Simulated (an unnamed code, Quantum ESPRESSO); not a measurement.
# BP (P6_3mc): Raman and infrared activity

Which lines does BP (P6_3mc) show in Raman and infrared spectra?

Calculated with Quantum ESPRESSO 8.0 development, patched; DFT LDA, scalar-relativistic, plane waves, PseudoDojo norm-conserving pseudopotentials.

### 1. Starting point

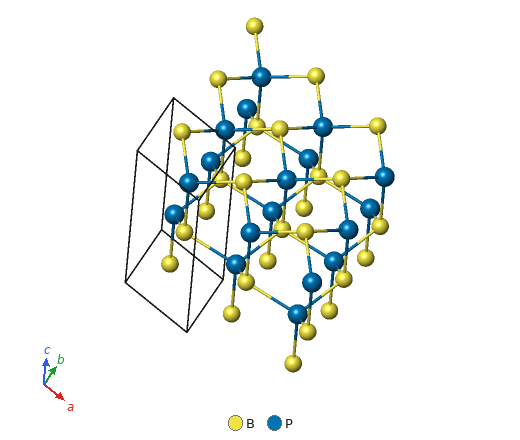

The starting structure, seen from a free direction (boron yellow, phosphorus blue). 3×3×1 cells are drawn. Some periodic images of atoms are drawn too.

### 2. A probe with smearing

A cheap run with smearing and empty bands tells whether the crystal has a gap, which decides between fixed occupations and smearing later on.

probe.in

```
&CONTROL
  calculation = 'scf'
  prefix      = 'x'
  outdir      = './tmp'
  pseudo_dir  = './pseudo'
  tprnfor     = .true.
  tstress     = .true.
  verbosity   = 'high'
/
&SYSTEM
  ibrav       = 0
  nat         = 4
  ntyp        = 2
  ecutwfc     = 76.0
  occupations = 'smearing'
  smearing    = 'gaussian'
  degauss     = 0.01
/
&ELECTRONS
  conv_thr         = 1.0d-07
  mixing_beta      = 0.7
  electron_maxstep = 100
/
ATOMIC_SPECIES
 B      10.8100  B.upf
 P      30.9738  P.upf
CELL_PARAMETERS angstrom
     3.188315640    0.000000000    0.000000000
    -1.594157820    2.761162340    0.000000000
     0.000000000    0.000000000    5.290073530
ATOMIC_POSITIONS crystal
 B      0.666666670   0.333333330   0.500407340
 B      0.333333330   0.666666670   0.000407340
 P      0.666666670   0.333333330   0.874592660
 P      0.333333330   0.666666670   0.374592660
K_POINTS automatic
 6 6 4 0 0 0
```

The run is started by

```sh
OMP_NUM_THREADS=1 mpirun -n 8 pw.x -nk 8 -in probe.in > probe.out
```

Log:

```text
[banners, grids, parts of the stress and lines that vanish by symmetry left out]
Program PWSCF v.8.0dev
     Message from routine setup:
     using ibrav=0 with symmetry is DISCOURAGED, use correct ibrav instead
[...]
kinetic-energy cutoff     =      76.0000  Ry
     charge density cutoff     =     304.0000  Ry
     scf convergence threshold =      1.0E-07
[...]
Exchange-correlation= SLA-PW-NOGX-NOGC
                           (   1   4   0   0   0   0   0)
[...]
12 Sym. Ops. (no inversion) found ( 6 have fractional translation)
[...]
(     0          1          0      )
                  (     0          0          1      )
[...]
(  0.0000000  1.0000000  0.0000000 )
                  (  0.0000000  0.0000000  1.0000000 )
[...]
(     0         -1          0      )       (  0.0000000 )
[...]
( -0.8660254 -0.5000000  0.0000000 )
                  (  0.0000000  0.0000000  1.0000000 )
[...]
number of k points=    21  Gaussian smearing, width (Ry)=  0.0100
[...]
c_bands: 1 eigenvalues not converged on the other pools
[...]
End of self-consistent calculation
[...]
the Fermi energy is     9.8353 ev
!    total energy              =     -39.77813461 Ry
[...]
convergence has been achieved in   6 iterations
[...]
atom    1 type  1   force =     0.00000000    0.00000000   -0.00082105
     atom    2 type  1   force =    -0.00000000   -0.00000000   -0.00082105
     atom    3 type  2   force =     0.00000000    0.00000000    0.00082105
     atom    4 type  2   force =     0.00000000    0.00000000    0.00082105
[...]
Total force =     0.001642     Total SCF correction =     0.000003
[...]
total   stress  (Ry/bohr**3)                   (kbar)     P=      -49.84
[...]
XML data file, charge density, pseudopotentials, collected wavefunctions

   JOB DONE.
```

The job ended after 4 s (8 MPI ranks of Intel Xeon at 2.70GHz, shared host; 30 s of CPU time).

Numbers from this step:

- volume per atom: 11.64 Å³
- pressure: -4.984 GPa
- gap on the k-mesh: 0.9257 eV

A gap of 0.93 eV opens on this mesh, so the crystal is taken as an insulator; the start stands at -5.0 GPa.

### 3. Relaxing the cell and atoms

Frequencies change by per cents with a per cent of volume, so the structure is first brought to rest at this level of theory.

relax.in

```
&CONTROL
  calculation   = 'vc-relax'
  prefix        = 'x'
  outdir        = './tmp'
  pseudo_dir    = './pseudo'
  tprnfor       = .true.
  tstress       = .true.
  forc_conv_thr = 2.0d-05
  etot_conv_thr = 1.0d-07
  nstep         = 40
/
&SYSTEM
  ibrav       = 0
  nat         = 4
  ntyp        = 2
  ecutwfc     = 76.0
  occupations = 'fixed'
  nbnd        = 10
/
&ELECTRONS
  conv_thr         = 1.0d-11
  mixing_beta      = 0.7
  electron_maxstep = 100
/
&IONS
/
&CELL
  press_conv_thr = 0.2
/
ATOMIC_SPECIES
 B      10.8100  B.upf
 P      30.9738  P.upf
CELL_PARAMETERS angstrom
     3.188315640    0.000000000    0.000000000
    -1.594157820    2.761162340    0.000000000
     0.000000000    0.000000000    5.290073530
ATOMIC_POSITIONS crystal
 B      0.666666670   0.333333330   0.500407340
 B      0.333333330   0.666666670   0.000407340
 P      0.666666670   0.333333330   0.874592660
 P      0.333333330   0.666666670   0.374592660
K_POINTS automatic
 12 12 6 0 0 0
```

The run is started by

```sh
OMP_NUM_THREADS=1 mpirun -n 8 pw.x -nk 8 -in relax.in > relax.out
```

Log:

```text
[banners, grids, parts of the stress and lines that vanish by symmetry left out]
[banner, memory and clock lines left out]
Program PWSCF v.8.0dev

[...]
kinetic-energy cutoff     =      76.0000  Ry
     charge density cutoff     =     304.0000  Ry
     scf convergence threshold =      1.0E-11
[...]
energy convergence thresh.=      1.0E-07
     force convergence thresh. =      2.0E-05
     press convergence thresh. =      2.0E-01
     Exchange-correlation= SLA-PW-NOGX-NOGC
                           (   1   4   0   0   0   0   0)
[...]
12 Sym. Ops. (no inversion) found ( 6 have fractional translation)
[...]
number of k points=    76
[...]
c_bands:  1 eigenvalues not converged
     c_bands: 1 eigenvalues not converged on the other pools
[...]
End of self-consistent calculation
[...]
highest occupied, lowest unoccupied level (ev):     9.3688   10.2973
!    total energy              =     -39.77965797 Ry
[...]
convergence has been achieved in  12 iterations
[...]
atom    1 type  1   force =     0.00000000    0.00000000   -0.00026902
     atom    2 type  1   force =     0.00000000    0.00000000   -0.00026902
     atom    3 type  2   force =     0.00000000    0.00000000    0.00026902
     atom    4 type  2   force =    -0.00000000   -0.00000000    0.00026902
     Total force =     0.000538     Total SCF correction =     0.000000
[...]
total   stress  (Ry/bohr**3)                   (kbar)     P=      -50.83
[...]
number of bfgs steps    =   0
[...]
CELL_PARAMETERS (angstrom)
[...]
ATOMIC_POSITIONS (crystal)
B                0.6666666700        0.3333333300        0.5003804291
B                0.3333333300        0.6666666700        0.0003804291
P                0.6666666700        0.3333333300        0.8746195709
P                0.3333333300        0.6666666700        0.3746195709
[...]
New effective cutoffs (rho, wfc):  308.99   77.33
[...]
End of self-consistent calculation
[...]
highest occupied, lowest unoccupied level (ev):     9.7354   10.5585
!    total energy              =     -39.78129664 Ry
[...]
convergence has been achieved in   8 iterations
[...]
atom    1 type  1   force =     0.00000000    0.00000000    0.00049815
     atom    2 type  1   force =     0.00000000    0.00000000    0.00049815
     atom    3 type  2   force =     0.00000000    0.00000000   -0.00049815
     atom    4 type  2   force =     0.00000000   -0.00000000   -0.00049815
     Total force =     0.000996     Total SCF correction =     0.000000
[...]
total   stress  (Ry/bohr**3)                   (kbar)     P=       -7.97
[...]
number of bfgs steps    =   1
[...]
CELL_PARAMETERS (angstrom)
[...]
ATOMIC_POSITIONS (crystal)
[...]
New effective cutoffs (rho, wfc):  309.99   77.58
[...]
End of self-consistent calculation
[...]
highest occupied, lowest unoccupied level (ev):     9.8066   10.6035
!    total energy              =     -39.78133552 Ry
[...]
convergence has been achieved in   9 iterations
[...]
atom    1 type  1   force =    -0.00000000   -0.00000000    0.00017386
     atom    2 type  1   force =     0.00000000    0.00000000    0.00017386
     atom    3 type  2   force =     0.00000000   -0.00000000   -0.00017386
     atom    4 type  2   force =     0.00000000    0.00000000   -0.00017386
     Total force =     0.000348     Total SCF correction =     0.000000
[...]
total   stress  (Ry/bohr**3)                   (kbar)     P=        0.34
[...]
number of bfgs steps    =   2
[...]
CELL_PARAMETERS (angstrom)
[...]
ATOMIC_POSITIONS (crystal)
[...]
New effective cutoffs (rho, wfc):  309.97   77.57
[...]
End of self-consistent calculation
[...]
highest occupied, lowest unoccupied level (ev):     9.8048   10.6007
!    total energy              =     -39.78133574 Ry
[...]
convergence has been achieved in   6 iterations
[...]
atom    1 type  1   force =     0.00000000    0.00000000    0.00007752
     atom    2 type  1   force =     0.00000000    0.00000000    0.00007752
     atom    3 type  2   force =    -0.00000000   -0.00000000   -0.00007752
     atom    4 type  2   force =    -0.00000000   -0.00000000   -0.00007752
     Total force =     0.000155     Total SCF correction =     0.000000
[...]
total   stress  (Ry/bohr**3)                   (kbar)     P=        0.02
[...]
number of bfgs steps    =   3
[...]
CELL_PARAMETERS (angstrom)
[...]
ATOMIC_POSITIONS (crystal)
[...]
New effective cutoffs (rho, wfc):  309.98   77.57
[...]
End of self-consistent calculation
[...]
highest occupied, lowest unoccupied level (ev):     9.8052   10.5998
!    total energy              =     -39.78133578 Ry
[...]
convergence has been achieved in   4 iterations
[...]
atom    1 type  1   force =     0.00000000    0.00000000    0.00000656
     atom    2 type  1   force =     0.00000000    0.00000000    0.00000656
     atom    3 type  2   force =     0.00000000    0.00000000   -0.00000656
     atom    4 type  2   force =    -0.00000000   -0.00000000   -0.00000656
     Total force =     0.000013     Total SCF correction =     0.000000
[...]
total   stress  (Ry/bohr**3)                   (kbar)     P=       -0.02
[...]
bfgs converged in   5 scf cycles and   4 bfgs steps
[...]
End of BFGS Geometry Optimization
     Final enthalpy           =     -39.7813357773 Ry
     File ./tmp/x.bfgs deleted, as requested
[...]
CELL_PARAMETERS (angstrom)
[...]
ATOMIC_POSITIONS (crystal)
[...]
P                0.6666666700        0.3333333300        0.8745325367
P                0.3333333300        0.6666666700        0.3745325367
[...]
Final scf calculation at the relaxed structure.
[...]
kinetic-energy cutoff     =      76.0000  Ry
     charge density cutoff     =     304.0000  Ry
     scf convergence threshold =      2.2E-13
[...]
press convergence thresh. =      2.0E-01
     Exchange-correlation= SLA-PW-NOGX-NOGC
                           (   1   4   0   0   0   0   0)
[...]
12 Sym. Ops. (no inversion) found ( 6 have fractional translation)
[...]
number of k points=    76
[...]
c_bands:  1 eigenvalues not converged
     c_bands: 1 eigenvalues not converged on the other pools
[...]
End of self-consistent calculation
[...]
highest occupied, lowest unoccupied level (ev):     9.8053   10.5998
!    total energy              =     -39.78130508 Ry
[...]
convergence has been achieved in  12 iterations
[...]
atom    1 type  1   force =     0.00000000   -0.00000000    0.00000676
     atom    2 type  1   force =    -0.00000000   -0.00000000    0.00000676
     atom    3 type  2   force =     0.00000000    0.00000000   -0.00000676
     atom    4 type  2   force =    -0.00000000   -0.00000000   -0.00000676
     Total force =     0.000014     Total SCF correction =     0.000000
[...]
total   stress  (Ry/bohr**3)                   (kbar)     P=       -0.15
[...]
XML data file, charge density, pseudopotentials, collected wavefunctions
```

The job ended after 53 s (8 MPI ranks; 7 min of CPU time).

Step by step:

| step | energy less that of the first step (eV) | largest force (eV/Å) | pressure (GPa) | volume (Å³) |
| --- | --- | --- | --- | --- |
| 1 | 0.0000 | 0.0069 | -5.08 | 46.57 |
| 2 | -0.0223 | 0.0128 | -0.80 | 45.37 |
| 3 | -0.0228 | 0.0045 | 0.03 | 45.16 |
| 4 | -0.0228 | 0.0020 | 0.00 | 45.17 |
| 5 | -0.0228 | 0.0002 | 0.00 | 45.17 |
| 6 | -0.0224 | 0.0002 | -0.01 | 45.17 |

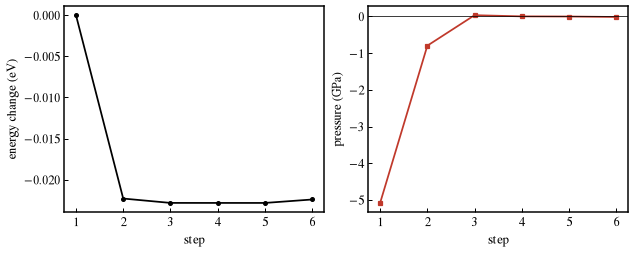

Energy and pressure along the relaxation.

```
conventional cell, symmetrised  before  after  change
                         a (Å)   3.188  3.156  -1.0 %
                         b (Å)   3.188  3.156  -1.0 %
                         c (Å)   5.290  5.237  -1.0 %
              volume (Å³/atom)   11.64  11.29  -3.0 %
```

The last row of the table of steps is pw.x's closing run on a basis chosen anew for the final cell, so its energy can jump.

Read from the output:

```
volume per atom   : 11.29 Å³
pressure          : -0.01433 GPa
gap on the k-mesh : 0.7945 eV
```

The volume changes by -3.0 % from the cell with which this run began.

### 4. Self-consistent run for the response

Perturbation theory inherits every error of the wavefunctions, so the threshold is set near the limit of the arithmetic. With a gap, occupations are fixed, which also allows the response to an electric field.

scf.in

```
&CONTROL
  calculation = 'scf'
  prefix      = 'x'
  outdir      = './tmp'
  pseudo_dir  = './pseudo'
  tprnfor     = .true.
  tstress     = .true.
/
&SYSTEM
  ibrav       = 0
  nat         = 4
  ntyp        = 2
  ecutwfc     = 76.0
  occupations = 'fixed'
  nbnd        = 10
/
&ELECTRONS
  conv_thr         = 1.0d-12
  mixing_beta      = 0.7
  electron_maxstep = 100
/
ATOMIC_SPECIES
 B      10.8100  B.upf
 P      30.9738  P.upf
CELL_PARAMETERS angstrom
     3.155773749    0.000000000    0.000000000
    -1.577886875    2.732980235    0.000000000
     0.000000000    0.000000000    5.236926280
ATOMIC_POSITIONS crystal
 B      0.666666667   0.333333333   0.500467463
 B      0.333333333   0.666666667   0.000467463
 P      0.666666667   0.333333333   0.874532537
 P      0.333333333   0.666666667   0.374532537
K_POINTS automatic
 12 12 6 0 0 0
```

The run is started by

```sh
OMP_NUM_THREADS=1 mpirun -n 8 pw.x -nk 8 -in scf.in > scf.out
```

Log:

```text
[banners, grids, parts of the stress and lines that vanish by symmetry left out]
[banner, memory and clock lines left out]
Program PWSCF v.8.0dev

[...]
kinetic-energy cutoff     =      76.0000  Ry
     charge density cutoff     =     304.0000  Ry
     scf convergence threshold =      1.0E-12
[...]
Exchange-correlation= SLA-PW-NOGX-NOGC
                           (   1   4   0   0   0   0   0)
[...]
12 Sym. Ops. (no inversion) found ( 6 have fractional translation)
[...]
number of k points=    76
[...]
c_bands:  1 eigenvalues not converged
     c_bands: 4 eigenvalues not converged on the other pools
[...]
End of self-consistent calculation
[...]
highest occupied, lowest unoccupied level (ev):     9.8053   10.5998
!    total energy              =     -39.78130508 Ry
[...]
convergence has been achieved in  12 iterations
[...]
atom    1 type  1   force =     0.00000000   -0.00000000    0.00000674
     atom    2 type  1   force =     0.00000000   -0.00000000    0.00000674
     atom    3 type  2   force =     0.00000000    0.00000000   -0.00000674
     atom    4 type  2   force =     0.00000000    0.00000000   -0.00000674
     Total force =     0.000013     Total SCF correction =     0.000000
[...]
total   stress  (Ry/bohr**3)                   (kbar)     P=       -0.15
[...]
XML data file, charge density, pseudopotentials, collected wavefunctions
```

It took 17 s on 8 MPI ranks; 2.3 min of CPU time.

The cell stands at -0.014 GPa, close enough for phonons.

(Part 1 of 3 ends here.)

[Host names and launcher messages were left out of these logs when they were recorded.]

[Logs are printed without paths, hosts, clocks, repeated set-up lines and the standing remarks that a program may print on its own settings, such as how far it seeks lower states.]

[Hosts, paths, dates, database ids (printed as entryN), source tags and the programs' standing remarks are cut or masked in the printed files.]
